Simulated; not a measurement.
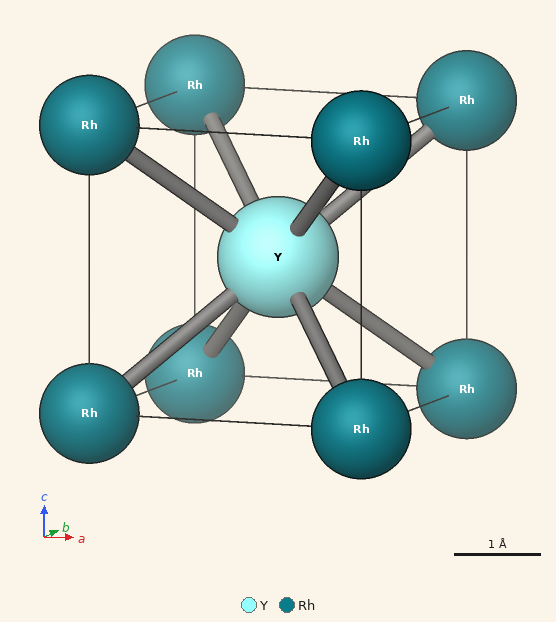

Figure 1. The input geometry (ball-and-stick view of the cell of the calculation, seen slightly off an axis). Near neighbours in the crystal (not all of them lie inside the picture): Y has 8 Rh at 2.95 Å; Rh has 8 Y at 2.95 Å.

Single-point calculation, with input and output: YRh

YRh (Pm-3m, 2 atoms in the cell), computed with DFT PBE, scalar-relativistic, plane waves, PAW, no spin polarisation.

The structure derives from an entry of the Crystallography Open Database. It belongs to a series of runs on one base structure; here: input drawn at random.

Input file
```yaml
crystal:
  lattice:
    - [3.407, 0.0, 0.0]
    - [0.0, 3.407, 0.0]
    - [0.0, 0.0, 3.407]
  atoms:
    - { symbol: "Y", position: [0.5, 0.5, 0.5] }
    - { symbol: Rh, position: [0.0, 0.0, 0.0] }
basis:
  ecutwfc: 420
kpoints:
  mp_grid: { grid: [4, 4, 4] }
hamiltonian:
  xc: pbe
scf:
  occupations: { method: fermi_dirac, width: "300 K" }
output:
  forces: true
  stress: true
  eigenvalues: true
```

Machine: 1 thread of an x86-64 CPU, shared host.

Launched with:
```bash
dft run input.yaml --threads 1 --pin off --max-ram 1331MiB --backend cpu --events-out ev --progress --plain --runs-dir out
```

Output
```
Engine: dft, x86_64-unknown-linux-gnu
Pseudopotentials: kind: paw
Pseudopotential: Y, paw, valence charge 11, recommended cutoff 420 eV (normal), Y.paw
Pseudopotential: Rh, paw, valence charge 17, recommended cutoff 420 eV (normal), Rh.paw
Functional definition: PBE
  parameter kappa = 0.804
  parameter beta = 0.06672455060314922
  exchange = pbe_x(kappa = kappa, mu = beta*pi^2/3)
  correlation = pbe_c(beta = beta)
Crystal: 2 atoms, lattice volume = 39.547 Å³
Basis set: ecut = 420 eV, 751 PW (Γ), exchange–correlation on 48×48×48 points (8 copies of the dense FFT grid, shifted against one another)
Bands: 18, of which v1, the nominal top of the filled ones, is band 14 counted from 1 (13 counted from 0)
Symmetry: 48 space group operations
Space group: Pm-3m (ITA 221), of the structure as read, at distance tolerance 3.4e-5 Å
k-points: 10 of 64
Non-local potential: Y, projectors of the file, l = 0: 3, l = 1: 2, l = 2: 2, l = 3: 1
Non-local potential: Rh, projectors of the file, l = 0: 3, l = 1: 2, l = 2: 2, l = 3: 1
PAW form: soft (Blöchl's): semilocal exchange-correlation on the pseudo side does not see the compensation charge
PAW one-centre angular grid: Y, 590 points (default); XC on 64 Gauss nodes
PAW one-centre angular grid: Rh, 590 points (default); XC on 64 Gauss nodes
Initial density: superposition of atomic densities (neutral atoms: chi_scale 0, normalization atom), corrected by the library's trained network
Initial wavefunctions: pseudopotential atomic-orbital guess
Functional: x = pbe(κ = 0.804, μ = 0.2195149727645171), c = pbe(β = 0.06672455060314922)
SCF iter   1: F=—  HF=-10252.888570 eV  |F-HF|=—  |Δ(HF+E_count)|=         —  Δρ=8.49e-3  dr2=3.60e-2  ethr=1.77e-3  ⟨swp⟩=4.9  Hψ=763  notcnv=0
preconditioner: auto → none  [insulator: Δε(μ)=0.284 eV  Ē_g=11.494 eV  σ=0.026 eV  W_gap=0.50  n_scr=6 (ndim 8)  ℏωp=25.1 eV  f_vac=0.000  D(μ)=4.75/eV (n_scr^D=80)  ε∞_Penn≈5.8]
SCF iter   2: F=—  HF=-10252.885353 eV  |F-HF|=—  |Δ(HF+E_count)|=   3.22e-3  Δρ=3.07e-3  dr2=4.52e-3  ethr=1.28e-4  ⟨swp⟩=1.6  Hψ=268  notcnv=0
SCF iter   3: F=—  HF=-10252.884660 eV  |F-HF|=—  |Δ(HF+E_count)|=   6.93e-4  Δρ=5.71e-4  dr2=1.50e-4  ethr=1.62e-5  ⟨swp⟩=1.9  Hψ=213  notcnv=0
SCF iter   4: F=—  HF=-10252.884645 eV  |F-HF|=—  |Δ(HF+E_count)|=   1.52e-5  Δρ=1.00e-4  dr2=1.91e-6  ethr=5.37e-7  ⟨swp⟩=2.1  Hψ=218  notcnv=0
SCF iter   5: F=—  HF=-10252.884663 eV  |F-HF|=—  |Δ(HF+E_count)|=   1.81e-5  Δρ=1.34e-5  dr2=3.95e-8  ethr=6.82e-9  ⟨swp⟩=2.3  Hψ=266  notcnv=0
SCF iter   6: F=-10252.884663 eV  HF=-10252.884663 eV  |F-HF|=1.69e-10  |Δ(HF+E_count)|=   1.84e-8  Δρ=1.91e-6  dr2=3.37e-10  ethr=1.41e-10  ⟨swp⟩=2.0  Hψ=602  notcnv=0
SCF 1 converged in 6 iterations: F = -10252.884663 eV  dr2 = 3.37e-10
  greatest PAW one-centre occupation: 1.000 electrons in one spin orbital (limit 2), on the Rh atom at site 1 (counted from 0), in its partial waves of l = 0
SCF converged after 6 iterations
Free energy (F): -10252.884663 eV
Harris-Foulkes:  -10252.884663 eV  (|F-HF|=1.69e-10)
Internal energy: -10252.875373 eV  (E = F + TS)
E sigma→0 (E₀):  -10252.880018 eV
Entropy (-TS):   -0.009290 eV (-4.645 meV/atom)
Fermi energy:    15.598170 eV
--- Per-component energies (eV) ---
  E_band       = -239.681016
  E_kinetic    = 883.119220
  E_local      = -2557.529456  (includes V_loc(G=0)·N_el)
  E_nonlocal   = 407.125926
  E_hartree    = 916.973681
  E_xc         = -396.675207
  E_vxc        = -479.475400  (∫ρ·V_xc dr)
  E_paw        = -6413.757770  (= ΣΔE_a)
  E_vpaw       = -326.869696  (= ΣTr[D̂ρ^β])
  E_aug_tail   = 0.000892  (compensation charges beyond the density's cutoff)
  E_ewald      = -3092.132659
  E_smearing   = -0.009290  (= −TS)
  E_closure    = 0.000000  (closes the sum)
  Σ components = -10252.884663   (vs F -10252.884663, Δ=0.00e0)
--- Forces (eV/Å), atoms counted from 1 ---
  atom   1  Y     -0.00000000    -0.00000000     0.00000000
  atom   2  Rh    -0.00000000     0.00000000     0.00000000
  max |Σ_I F_I| component: 2.37e-30 eV/Å
--- Stress (GPa, compression-positive) ---
        4.601195       0.000000       0.000000
        0.000000       4.601195       0.000000
        0.000000       0.000000       4.601195
  P = ⅓ Tr σ = 4.6012 GPa (46.012 kbar)
--- Band table (eV; the first three rows and the last of 10) ---
  k-point 0: bands = ["-62.4383", "-30.3484", "-30.3484", "-30.3484", "-26.4293", "-6.2516", "-6.2516", "-6.2516", "9.7777", "11.7160", "11.7160", "13.9186", "13.9186", "13.9186", "17.8738", "17.8738", "21.5966", "21.5966"]
  k-point 1: bands = ["-62.4376", "-30.3671", "-30.3470", "-30.3470", "-26.4014", "-6.5383", "-6.2364", "-6.2364", "10.8880", "12.1274", "12.3888", "13.8310", "13.8310", "14.0747", "17.0431", "17.7934", "19.2274", "19.2274"]
  k-point 2: bands = ["-62.4369", "-30.3857", "-30.3456", "-30.3456", "-26.3734", "-6.8093", "-6.2212", "-6.2212", "12.5635", "12.6973", "13.2148", "13.7727", "13.7727", "14.2450", "16.0347", "16.0812", "18.0233", "18.0233"]
  k-point 9: bands = ["-62.4342", "-30.3726", "-30.3726", "-30.3726", "-26.3011", "-6.6681", "-6.6681", "-6.6681", "13.1712", "13.1712", "13.1712", "14.6585", "14.6585", "14.6585", "14.9412", "14.9412", "20.6353", "22.5511"]
```

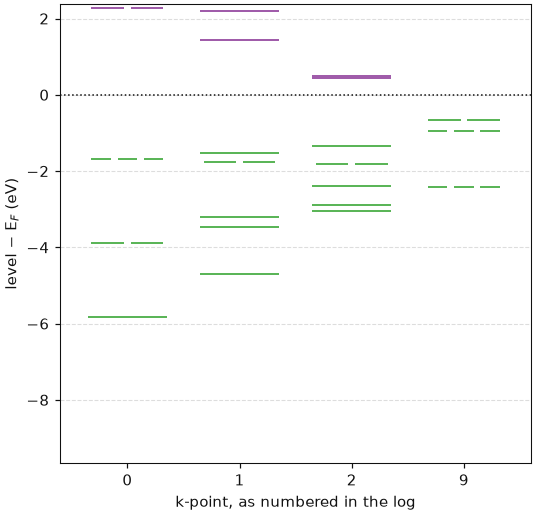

Figure 2. Kohn–Sham levels near the Fermi level (dotted) at the few k-points that the log prints; levels within 0.02 eV of each other stand side by side. The system is metallic on the full mesh.

Key numbers

- outcome: converged
- space group (tolerance 0.01 Å): Pm-3m (221)
- electrons treated: 28
- free energy: −10252.8847 eV
- Fermi energy: 15.598 eV
- gap on the k-point mesh: none (metallic)
- pressure: 4.60 GPa
- largest force (length of the vector): under 0.001 eV/Å
- wall time: 1.7 s
- peak memory: 0.3 GiB
